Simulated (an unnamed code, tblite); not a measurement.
**[Ni(NH3)(H2O)5]2+ (H₁₃NNiO₅ (+2)): spin states and exact exchange**

Is the triplet the ground state of [Ni(NH3)(H2O)5]2+ (H₁₃NNiO₅ (+2))? Other spin states are computed and compared level by level.

Method: as each input shows; program: unnamed code, Gaussian basis.

The runs, in order: singlet, relaxed (GFN1-xTB, GFN2-xTB, PBE0-D4/def2-TZVP, PBE-D4/def2-TZVP, r2SCAN-D4/def2-TZVP, HSE06-D4/def2-TZVP, B97M-V/def2-TZVP, B2PLYP/def2-TZVP, PBE+5HF/def2-SVP, PBE+10HF/def2-SVP, PBE+15HF/def2-SVP, PBE+35HF/def2-SVP, PBE+50HF/def2-SVP, HF/STO-3G, MP2/def2-TZVP, RPA/def2-TZVP); the triplet's energies come from earlier runs.

## (1) The geometry

The triplet was relaxed beforehand with r2SCAN-D4/def2-SVP.

20 atoms, charge 2, spin multiplicity 3.

Atoms are counted from 1 here; the program's logs count them from 0.

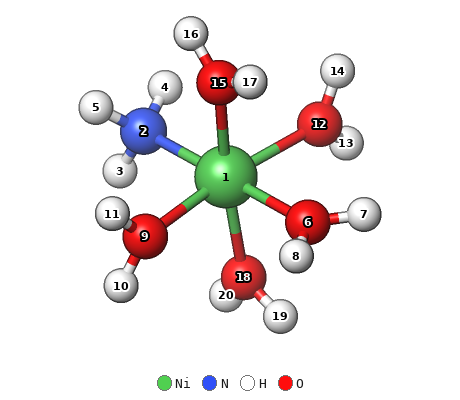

The structure; nickel green, nitrogen blue, hydrogen white, oxygen red; atoms are numbered from 1 in the order of the file.

Formally the metal is d8. No spin-orbit coupling is included. The ion is computed in the gas phase, without counter-ions or solvent.

## (2) Relaxing the singlet

in.yaml

```yaml
crystal:
  periodic: [false, false, false]
  atoms:
    - {symbol: Ni, position_ang: [0.000574, -0.004041, -0.007363]}
    - {symbol: N, position_ang: [-0.164841, 0.061950, 2.050240]}
    - {symbol: H, position_ang: [0.132252, -0.793585, 2.531843]}
    - {symbol: H, position_ang: [-1.124844, 0.224555, 2.373427]}
    - {symbol: H, position_ang: [0.397375, 0.801112, 2.486058]}
    - {symbol: O, position_ang: [0.185935, -0.053790, -2.077151]}
    - {symbol: H, position_ang: [-0.531354, -0.122464, -2.726804]}
    - {symbol: H, position_ang: [1.020702, -0.015846, -2.570356]}
    - {symbol: O, position_ang: [2.063874, 0.125583, -0.012442]}
    - {symbol: H, position_ang: [2.665505, -0.610885, 0.180782]}
    - {symbol: H, position_ang: [2.579261, 0.939437, 0.103966]}
    - {symbol: O, position_ang: [-2.038414, -0.144492, -0.329191]}
    - {symbol: H, position_ang: [-2.573648, -0.952293, -0.281678]}
    - {symbol: H, position_ang: [-2.661630, 0.598466, -0.357308]}
    - {symbol: O, position_ang: [-0.123249, 2.051150, -0.210908]}
    - {symbol: H, position_ang: [-0.272846, 2.774955, 0.417349]}
    - {symbol: H, position_ang: [-0.058431, 2.460059, -1.088611]}
    - {symbol: O, position_ang: [0.162355, -2.064772, -0.092318]}
    - {symbol: H, position_ang: [0.274643, -2.501038, -0.951947]}
    - {symbol: H, position_ang: [0.066780, -2.774050, 0.562391]}
basis:
  gaussian: {orbitals: def2-SVP}
total_charge: 2
hamiltonian: {xc: r2scan, dispersion: d4}
scf: {lower_state_search: "off"}
output: {orbitals: {seedname: orbitals}}
relax: {f_tol: 0.03, max_steps: 70}
```

The run is started by

```
$ dft run in.yaml --threads 2 --pin off --events-out ev --progress --plain --max-ram 22528MiB --backend cuda --devices 0, --max-vram 18GiB
```

The log of the run:

```text
Functional definition: r2SCAN
  name "r2SCAN"
  cite "Furness, Kaplan, Ning, Perdew & Sun, J. Phys. Chem. Lett. 11, 8208 (2020) doi:10.1021/acs.jpclett.0c02405"
  cite "Furness, Kaplan, Ning, Perdew & Sun, J. Phys. Chem. Lett. 11, 9248 (2020) doi:10.1021/acs.jpclett.0c03077"
  parent r2scan
  parameter k0 = 0.174
  parameter k1 = 0.065
  parameter a1 = 4.9479
  exchange = r2scan_x(k0 = k0, k1 = k1, a1 = a1)
  correlation = r2scan_c
these checks for a lower state are left out or cut short: stability, starts, cluster_reference, orbital_swaps, neighbouring_geometries, increment
2033 factors; their error is unknown
mean field evaluation 1: about -52888.3112 eV, gradient 1.9e2 eV
mean field evaluation 2: about -51975.1708 eV, gradient 4.7e2 eV
mean field evaluation 4: about -52876.8210 eV, gradient 1.9e2 eV
mean field evaluation 8: about -52946.4473 eV, gradient 3.1e-2 eV
mean field -52946.38554711 eV, -1945.7437805070 hartree, gradient 1.7e-6 eV, S^2 0.000000; 0 other end points of the search recorded, 0 dependent functions left out
the calculation of the forces begins
reference -52946.38556106 eV, -1945.7437810198 hartree; 43, 43 occupied and 137, 137 virtual orbitals, 2033 factors
relax step   1: F+E_penalty+E_count = -52946.48541728 eV  Δ(F+E_penalty+E_count) = +0.000e0 eV  max|allowed force component| = 1.076e0 eV/Å  Δτ_max = 0.0000 Å  (41 SCF iters, accepted)
these checks for a lower state are left out or cut short: stability, starts, cluster_reference, orbital_swaps, neighbouring_geometries, increment
2033 factors; their error is unknown
mean field evaluation 16: about -52946.6642 eV, gradient 1.9e-1 eV
mean field -52946.66429990 eV, -1945.7540244832 hartree, gradient 1.9e-6 eV, S^2 0.000000; 0 other end points of the search recorded, 0 dependent functions left out
the calculation of the forces begins
reference -52946.66431402 eV, -1945.7540250023 hartree; 43, 43 occupied and 137, 137 virtual orbitals, 2033 factors
relax step   2: F+E_penalty+E_count = -52946.76469359 eV  Δ(F+E_penalty+E_count) = -2.793e-1 eV  max|allowed force component| = 7.114e-1 eV/Å  Δτ_max = 0.1204 Å  (23 SCF iters, accepted)
these checks for a lower state are left out or cut short: stability, starts, cluster_reference, orbital_swaps, neighbouring_geometries, increment
2033 factors; their error is unknown
mean field -52946.77917099 eV, -1945.7582459181 hartree, gradient 9.0e-7 eV, S^2 0.000000; 0 other end points of the search recorded, 0 dependent functions left out
the calculation of the forces begins
reference -52946.77918557 eV, -1945.7582464537 hartree; 43, 43 occupied and 137, 137 virtual orbitals, 2033 factors
relax step   3: F+E_penalty+E_count = -52946.88043696 eV  Δ(F+E_penalty+E_count) = -1.157e-1 eV  max|allowed force component| = 5.193e-1 eV/Å  Δτ_max = 0.1677 Å  (27 SCF iters, accepted)
[... from here on, the SCF cycles and remarks between the steps are left out ...]
relax step   4: F+E_penalty+E_count = -52946.90056710 eV  Δ(F+E_penalty+E_count) = -2.013e-2 eV  max|allowed force component| = 4.823e-1 eV/Å  Δτ_max = 0.1699 Å  (27 SCF iters, accepted)
relax step   5: F+E_penalty+E_count = -52946.97160880 eV  Δ(F+E_penalty+E_count) = -7.104e-2 eV  max|allowed force component| = 2.544e-1 eV/Å  Δτ_max = 0.0691 Å  (29 SCF iters, accepted)
relax step   6: F+E_penalty+E_count = -52947.03164239 eV  Δ(F+E_penalty+E_count) = -6.003e-2 eV  max|allowed force component| = 9.464e-1 eV/Å  Δτ_max = 0.1971 Å  (26 SCF iters, accepted)
relax step   7: F+E_penalty+E_count = -52947.06208086 eV  Δ(F+E_penalty+E_count) = -3.044e-2 eV  max|allowed force component| = 1.967e-1 eV/Å  Δτ_max = 0.0646 Å  (27 SCF iters, accepted)
relax step   8: F+E_penalty+E_count = -52947.09194790 eV  Δ(F+E_penalty+E_count) = -2.987e-2 eV  max|allowed force component| = 1.467e-1 eV/Å  Δτ_max = 0.1586 Å  (27 SCF iters, accepted)
relax step   9: F+E_penalty+E_count = -52947.13123434 eV  Δ(F+E_penalty+E_count) = -3.929e-2 eV  max|allowed force component| = 5.521e-1 eV/Å  Δτ_max = 0.1969 Å  (28 SCF iters, accepted)
relax step  10: F+E_penalty+E_count = -52947.16972777 eV  Δ(F+E_penalty+E_count) = -3.849e-2 eV  max|allowed force component| = 7.976e-1 eV/Å  Δτ_max = 0.1921 Å  (23 SCF iters, accepted)
relax step  11: F+E_penalty+E_count = -52947.28110468 eV  Δ(F+E_penalty+E_count) = -1.114e-1 eV  max|allowed force component| = 4.451e-1 eV/Å  Δτ_max = 0.2000 Å  (27 SCF iters, accepted)
relax step  12: F+E_penalty+E_count = -52947.36418588 eV  Δ(F+E_penalty+E_count) = -8.308e-2 eV  max|allowed force component| = 2.336e-1 eV/Å  Δτ_max = 0.1976 Å  (22 SCF iters, accepted)
relax step  13: F+E_penalty+E_count = -52947.42863727 eV  Δ(F+E_penalty+E_count) = -6.445e-2 eV  max|allowed force component| = 3.998e-1 eV/Å  Δτ_max = 0.1988 Å  (22 SCF iters, accepted)
relax step  14: F+E_penalty+E_count = -52947.49680969 eV  Δ(F+E_penalty+E_count) = -6.817e-2 eV  max|allowed force component| = 3.500e-1 eV/Å  Δτ_max = 0.1952 Å  (22 SCF iters, accepted)
relax step  15: F+E_penalty+E_count = -52947.56550658 eV  Δ(F+E_penalty+E_count) = -6.870e-2 eV  max|allowed force component| = 2.062e-1 eV/Å  Δτ_max = 0.2000 Å  (21 SCF iters, accepted)
relax step  16: F+E_penalty+E_count = -52947.61904086 eV  Δ(F+E_penalty+E_count) = -5.353e-2 eV  max|allowed force component| = 4.125e-1 eV/Å  Δτ_max = 0.1978 Å  (20 SCF iters, accepted)
relax step  17: F+E_penalty+E_count = -52947.56074932 eV  Δ(F+E_penalty+E_count) = +5.829e-2 eV  max|allowed force component| = 1.607e0 eV/Å  Δτ_max = 0.1949 Å  (20 SCF iters, rejected (line search))
relax step  18: F+E_penalty+E_count = -52947.65182615 eV  Δ(F+E_penalty+E_count) = -3.279e-2 eV  max|allowed force component| = 9.687e-2 eV/Å  Δτ_max = 0.0940 Å  (21 SCF iters, accepted)
relax step  19: F+E_penalty+E_count = -52947.67523788 eV  Δ(F+E_penalty+E_count) = -2.341e-2 eV  max|allowed force component| = 1.095e-1 eV/Å  Δτ_max = 0.0975 Å  (21 SCF iters, accepted)
relax step  20: F+E_penalty+E_count = -52947.70905921 eV  Δ(F+E_penalty+E_count) = -3.382e-2 eV  max|allowed force component| = 9.458e-2 eV/Å  Δτ_max = 0.1489 Å  (20 SCF iters, accepted)
relax step  21: F+E_penalty+E_count = -52947.74942408 eV  Δ(F+E_penalty+E_count) = -4.036e-2 eV  max|allowed force component| = 2.693e-1 eV/Å  Δτ_max = 0.1953 Å  (20 SCF iters, accepted)
relax step  22: F+E_penalty+E_count = -52947.77052192 eV  Δ(F+E_penalty+E_count) = -2.110e-2 eV  max|allowed force component| = 5.059e-1 eV/Å  Δτ_max = 0.1946 Å  (21 SCF iters, accepted)
relax step  23: F+E_penalty+E_count = -52947.78193123 eV  Δ(F+E_penalty+E_count) = -1.141e-2 eV  max|allowed force component| = 3.232e-1 eV/Å  Δτ_max = 0.1028 Å  (21 SCF iters, accepted)
relax step  24: F+E_penalty+E_count = -52947.79735118 eV  Δ(F+E_penalty+E_count) = -1.542e-2 eV  max|allowed force component| = 4.839e-1 eV/Å  Δτ_max = 0.1952 Å  (21 SCF iters, accepted)
relax step  25: F+E_penalty+E_count = -52947.81419568 eV  Δ(F+E_penalty+E_count) = -1.684e-2 eV  max|allowed force component| = 3.630e-1 eV/Å  Δτ_max = 0.1962 Å  (22 SCF iters, accepted)
relax step  26: F+E_penalty+E_count = -52947.83099704 eV  Δ(F+E_penalty+E_count) = -1.680e-2 eV  max|allowed force component| = 3.853e-1 eV/Å  Δτ_max = 0.1950 Å  (21 SCF iters, accepted)
relax step  27: F+E_penalty+E_count = -52947.85203521 eV  Δ(F+E_penalty+E_count) = -2.104e-2 eV  max|allowed force component| = 3.845e-1 eV/Å  Δτ_max = 0.1901 Å  (21 SCF iters, accepted)
relax step  28: F+E_penalty+E_count = -52947.87051515 eV  Δ(F+E_penalty+E_count) = -1.848e-2 eV  max|allowed force component| = 3.331e-1 eV/Å  Δτ_max = 0.1994 Å  (21 SCF iters, accepted)
relax step  29: F+E_penalty+E_count = -52947.88222378 eV  Δ(F+E_penalty+E_count) = -1.171e-2 eV  max|allowed force component| = 3.458e-1 eV/Å  Δτ_max = 0.1951 Å  (21 SCF iters, accepted)
relax step  30: F+E_penalty+E_count = -52947.87524877 eV  Δ(F+E_penalty+E_count) = +6.975e-3 eV  max|allowed force component| = 6.532e-1 eV/Å  Δτ_max = 0.1416 Å  (21 SCF iters, rejected (line search))
relax step  31: F+E_penalty+E_count = -52947.89309872 eV  Δ(F+E_penalty+E_count) = -1.087e-2 eV  max|allowed force component| = 1.070e-1 eV/Å  Δτ_max = 0.0708 Å  (21 SCF iters, accepted)
relax step  32: F+E_penalty+E_count = -52947.89820584 eV  Δ(F+E_penalty+E_count) = -5.107e-3 eV  max|allowed force component| = 1.215e-1 eV/Å  Δτ_max = 0.0986 Å  (22 SCF iters, accepted)
relax step  33: F+E_penalty+E_count = -52947.90249375 eV  Δ(F+E_penalty+E_count) = -4.288e-3 eV  max|allowed force component| = 2.303e-1 eV/Å  Δτ_max = 0.1464 Å  (21 SCF iters, accepted)
relax step  34: F+E_penalty+E_count = -52947.90241098 eV  Δ(F+E_penalty+E_count) = +8.278e-5 eV  max|allowed force component| = 2.494e-1 eV/Å  Δτ_max = 0.1532 Å  (21 SCF iters, rejected (line search))
relax step  35: F+E_penalty+E_count = -52947.90714738 eV  Δ(F+E_penalty+E_count) = -4.654e-3 eV  max|allowed force component| = 7.901e-2 eV/Å  Δτ_max = 0.0760 Å  (22 SCF iters, accepted)
relax step  36: F+E_penalty+E_count = -52947.91043346 eV  Δ(F+E_penalty+E_count) = -3.286e-3 eV  max|allowed force component| = 1.080e-1 eV/Å  Δτ_max = 0.0975 Å  (21 SCF iters, accepted)
relax step  37: F+E_penalty+E_count = -52947.91158302 eV  Δ(F+E_penalty+E_count) = -1.150e-3 eV  max|allowed force component| = 2.316e-1 eV/Å  Δτ_max = 0.1403 Å  (21 SCF iters, accepted)
relax step  38: F+E_penalty+E_count = -52947.91567925 eV  Δ(F+E_penalty+E_count) = -4.096e-3 eV  max|allowed force component| = 1.373e-1 eV/Å  Δτ_max = 0.0631 Å  (22 SCF iters, accepted)
relax step  39: F+E_penalty+E_count = -52947.91972324 eV  Δ(F+E_penalty+E_count) = -4.044e-3 eV  max|allowed force component| = 3.317e-2 eV/Å  Δτ_max = 0.0926 Å  (23 SCF iters, accepted)
relax step  40: F+E_penalty+E_count = -52947.92406992 eV  Δ(F+E_penalty+E_count) = -4.347e-3 eV  max|allowed force component| = 2.280e-1 eV/Å  Δτ_max = 0.1961 Å  (21 SCF iters, accepted)
relax step  41: F+E_penalty+E_count = -52947.92444239 eV  Δ(F+E_penalty+E_count) = -3.725e-4 eV  max|allowed force component| = 3.882e-1 eV/Å  Δτ_max = 0.1508 Å  (22 SCF iters, accepted)
relax step  42: F+E_penalty+E_count = -52947.92959733 eV  Δ(F+E_penalty+E_count) = -5.155e-3 eV  max|allowed force component| = 1.105e-1 eV/Å  Δτ_max = 0.0528 Å  (22 SCF iters, accepted)
relax step  43: F+E_penalty+E_count = -52947.93317791 eV  Δ(F+E_penalty+E_count) = -3.581e-3 eV  max|allowed force component| = 1.983e-2 eV/Å  Δτ_max = 0.0665 Å  (21 SCF iters, accepted)
relax step  44: F+E_penalty+E_count = -52947.94122610 eV  Δ(F+E_penalty+E_count) = -8.048e-3 eV  max|allowed force component| = 1.075e-1 eV/Å  Δτ_max = 0.1972 Å  (21 SCF iters, accepted)
relax step  45: F+E_penalty+E_count = -52947.94830364 eV  Δ(F+E_penalty+E_count) = -7.078e-3 eV  max|allowed force component| = 2.160e-1 eV/Å  Δτ_max = 0.1952 Å  (21 SCF iters, accepted)
relax step  46: F+E_penalty+E_count = -52947.95636242 eV  Δ(F+E_penalty+E_count) = -8.059e-3 eV  max|allowed force component| = 3.183e-1 eV/Å  Δτ_max = 0.1947 Å  (21 SCF iters, accepted)
relax step  47: F+E_penalty+E_count = -52947.96650444 eV  Δ(F+E_penalty+E_count) = -1.014e-2 eV  max|allowed force component| = 3.526e-1 eV/Å  Δτ_max = 0.1946 Å  (21 SCF iters, accepted)
relax step  48: F+E_penalty+E_count = -52947.97706140 eV  Δ(F+E_penalty+E_count) = -1.056e-2 eV  max|allowed force component| = 3.142e-1 eV/Å  Δτ_max = 0.1774 Å  (21 SCF iters, accepted)
relax step  49: F+E_penalty+E_count = -52947.98356341 eV  Δ(F+E_penalty+E_count) = -6.502e-3 eV  max|allowed force component| = 3.443e-1 eV/Å  Δτ_max = 0.1401 Å  (21 SCF iters, accepted)
relax step  50: F+E_penalty+E_count = -52947.94837700 eV  Δ(F+E_penalty+E_count) = +3.519e-2 eV  max|allowed force component| = 4.673e-1 eV/Å  Δτ_max = 0.2000 Å  (22 SCF iters, rejected (line search))
relax step  51: F+E_penalty+E_count = -52947.99483929 eV  Δ(F+E_penalty+E_count) = -1.128e-2 eV  max|allowed force component| = 1.879e-1 eV/Å  Δτ_max = 0.0868 Å  (21 SCF iters, accepted)
relax step  52: F+E_penalty+E_count = -52947.99905716 eV  Δ(F+E_penalty+E_count) = -4.218e-3 eV  max|allowed force component| = 9.099e-2 eV/Å  Δτ_max = 0.0634 Å  (23 SCF iters, accepted)
relax step  53: F+E_penalty+E_count = -52948.00267952 eV  Δ(F+E_penalty+E_count) = -3.622e-3 eV  max|allowed force component| = 1.144e-1 eV/Å  Δτ_max = 0.1307 Å  (21 SCF iters, accepted)
relax step  54: F+E_penalty+E_count = -52948.00441448 eV  Δ(F+E_penalty+E_count) = -1.735e-3 eV  max|allowed force component| = 6.099e-2 eV/Å  Δτ_max = 0.0550 Å  (21 SCF iters, accepted)
relax step  55: F+E_penalty+E_count = -52948.00544013 eV  Δ(F+E_penalty+E_count) = -1.026e-3 eV  max|allowed force component| = 6.897e-2 eV/Å  Δτ_max = 0.0530 Å  (21 SCF iters, accepted)
relax step  56: F+E_penalty+E_count = -52948.00612929 eV  Δ(F+E_penalty+E_count) = -6.892e-4 eV  max|allowed force component| = 5.498e-2 eV/Å  Δτ_max = 0.0544 Å  (21 SCF iters, accepted)
relax step  57: F+E_penalty+E_count = -52948.00657017 eV  Δ(F+E_penalty+E_count) = -4.409e-4 eV  max|allowed force component| = 2.966e-2 eV/Å  Δτ_max = 0.0455 Å  (21 SCF iters, accepted)
these checks for a lower state are left out or cut short: stability, starts, cluster_reference, orbital_swaps, neighbouring_geometries, increment
2033 factors; their error is unknown
mean field -52947.91918789 eV, -1945.8001407662 hartree, gradient 1.4e-6 eV, S^2 0.000000; 0 other end points of the search recorded, 0 dependent functions left out
the calculation of the forces begins
reference -52947.91920944 eV, -1945.8001415583 hartree; 43, 43 occupied and 137, 137 virtual orbitals, 2033 factors
relax step  58: F+E_penalty+E_count = -52948.00677998 eV  Δ(F+E_penalty+E_count) = -2.098e-4 eV  max|allowed force component| = 2.510e-2 eV/Å  Δτ_max = 0.0416 Å  (21 SCF iters, accepted)
Total energy: -52948.00680153 eV, -1945.8033605083 hartree
Atom 0 at    -0.061716    -0.128360    -0.851372 Å, force     0.003852    -0.001502    -0.001777 eV/Å
Atom 1 at    -0.460279    -0.230078     0.996197 Å, force     0.001785     0.006408     0.011187 eV/Å
Atom 2 at     0.239933    -0.768688     1.533337 Å, force    -0.008618    -0.000258    -0.003718 eV/Å
Atom 3 at    -1.361615    -0.703825     1.144243 Å, force     0.005125     0.000645     0.000270 eV/Å
Atom 4 at    -0.552368     0.706222     1.422550 Å, force     0.001858    -0.007790    -0.007499 eV/Å
Atom 5 at     0.377440    -0.057990    -2.717169 Å, force    -0.011303    -0.005515    -0.013983 eV/Å
Atom 6 at     0.401755     0.803111    -3.171484 Å, force     0.000988    -0.017890    -0.001729 eV/Å
Atom 7 at     0.061090    -0.720053    -3.358645 Å, force     0.009609     0.025098     0.014637 eV/Å
Atom 8 at     1.046690    -1.618203    -0.736640 Å, force     0.001394     0.003812     0.001144 eV/Å
Atom 9 at     1.374362    -1.964970     0.159597 Å, force    -0.001106    -0.000659     0.000796 eV/Å
Atom 10 at     1.776704    -1.655472    -1.378263 Å, force    -0.004645     0.002227     0.000909 eV/Å
Atom 11 at    -1.116989     1.404513    -1.049710 Å, force    -0.016325    -0.001844     0.002412 eV/Å
Atom 12 at    -1.955797     1.353083    -1.540364 Å, force     0.017797     0.002226     0.009658 eV/Å
Atom 13 at    -1.248494     2.012952    -0.242066 Å, force    -0.000786    -0.002797    -0.008309 eV/Å
Atom 14 at    -1.246628     2.699254     1.164068 Å, force    -0.005216    -0.000518    -0.002307 eV/Å
Atom 15 at    -2.086392     2.961484     1.580486 Å, force     0.007257     0.002500    -0.001785 eV/Å
Atom 16 at    -0.664547     3.470851     1.279552 Å, force    -0.003756    -0.003963     0.001525 eV/Å
Atom 17 at     1.620260    -2.281448     1.682700 Å, force     0.003974     0.001838    -0.001660 eV/Å
Atom 18 at     1.363519    -3.164436     2.002223 Å, force     0.000459     0.002718     0.001237 eV/Å
Atom 19 at     2.493071    -2.117936     2.080742 Å, force    -0.002343    -0.004738    -0.001008 eV/Å
Dipole moment:    -0.090434     0.168236     0.403838 e Å
Checks for a lower state left out: stability, starts, cluster_reference, orbital_swaps, neighbouring_geometries, increment
```

Run time: 2 min. Hardware: 1 × H100 (card shared with other runs) with 2 threads of AMD EPYC 7R13, shared host; peak host memory 0.88 GiB.

Relaxation path: (not every step is listed)

| step | energy from step 1 (eV) | largest force component (eV/Å) |
| --- | --- | --- |
| 1 | 0.0000 | 1.0764 |
| 2 | -0.2793 | 0.7114 |
| 3 | -0.3950 | 0.5193 |
| 4 | -0.4151 | 0.4823 |
| 5 | -0.4862 | 0.2544 |
| 6 | -0.5462 | 0.9464 |
| 7 | -0.5767 | 0.1967 |
| 8 | -0.6065 | 0.1467 |
| 9 | -0.6458 | 0.5521 |
| 13 | -0.9432 | 0.3998 |
| 17 | -1.0753 | 1.6072 |
| 21 | -1.2640 | 0.2692 |
| 25 | -1.3288 | 0.3630 |
| 29 | -1.3968 | 0.3458 |
| 33 | -1.4171 | 0.2303 |
| 37 | -1.4262 | 0.2316 |
| 41 | -1.4390 | 0.3882 |
| 45 | -1.4629 | 0.2160 |
| 49 | -1.4981 | 0.3443 |
| 53 | -1.5173 | 0.1144 |
| 54 | -1.5190 | 0.0610 |
| 55 | -1.5200 | 0.0690 |
| 56 | -1.5207 | 0.0550 |
| 57 | -1.5212 | 0.0297 |
| 58 | -1.5214 | 0.0251 |

The force was under the threshold of 0.03 eV/Å already at step 43, but the program went on to step 58.

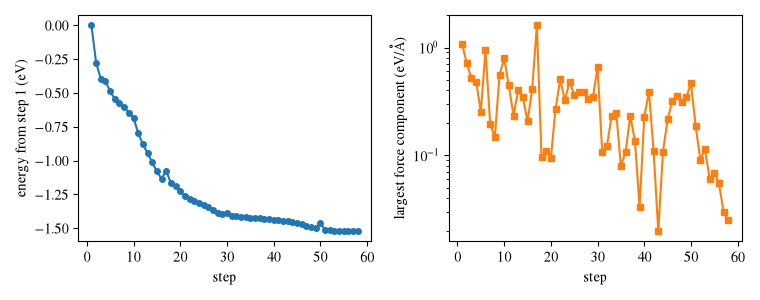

Energy and force, step by step.

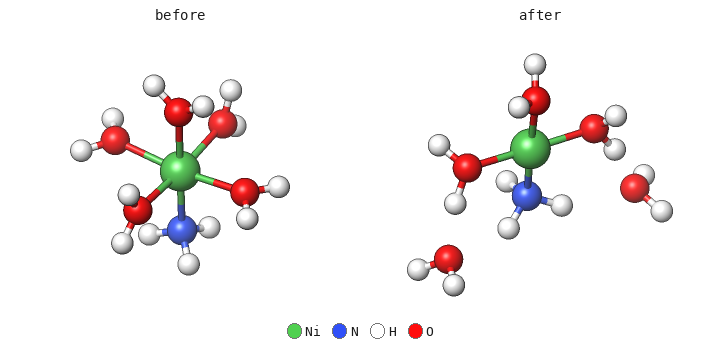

The geometry before (left) and after (right).

Distances of close pairs at the start and the end, largest changes first:

| bond | before (Å) | after (Å) | change (Å) |
| --- | --- | --- | --- |
| Ni1–O18 | 2.069 | 3.726 | +1.658 |
| Ni1–O15 | 2.069 | 3.669 | +1.600 |
| Ni1–O9 | 2.067 | 1.860 | -0.207 |
| Ni1–O12 | 2.069 | 1.872 | -0.197 |
| Ni1–N2 | 2.065 | 1.893 | -0.172 |
| Ni1–O6 | 2.079 | 1.918 | -0.161 |
| O12–H14 | 0.970 | 1.020 | +0.050 |
| O9–H10 | 0.970 | 1.015 | +0.045 |

Contacts that opened: Ni1–O15 2.07 to 3.67 Å, Ni1–O18 2.07 to 3.73 Å.

## (3) Singlet, GFN1-xTB

Tight binding, by tblite at 300 K electronic temperature and without a spin-polarisation term:

```python
tblite.interface.Calculator('GFN1-xTB', numbers, positions, charge=2, uhf=0).singlepoint()
```

Energy -1004.5153 eV, HOMO -20.24 eV, LUMO -18.20 eV; 0.016 s.

## (4) Singlet, GFN2-xTB

Tight binding, by tblite at 300 K electronic temperature and without a spin-polarisation term:

```python
tblite.interface.Calculator('GFN2-xTB', numbers, positions, charge=2, uhf=0).singlepoint()
```

Energy -919.1796 eV, HOMO -18.78 eV, LUMO -16.81 eV; 0.008 s.

(Part 1 of 2 ends here.)
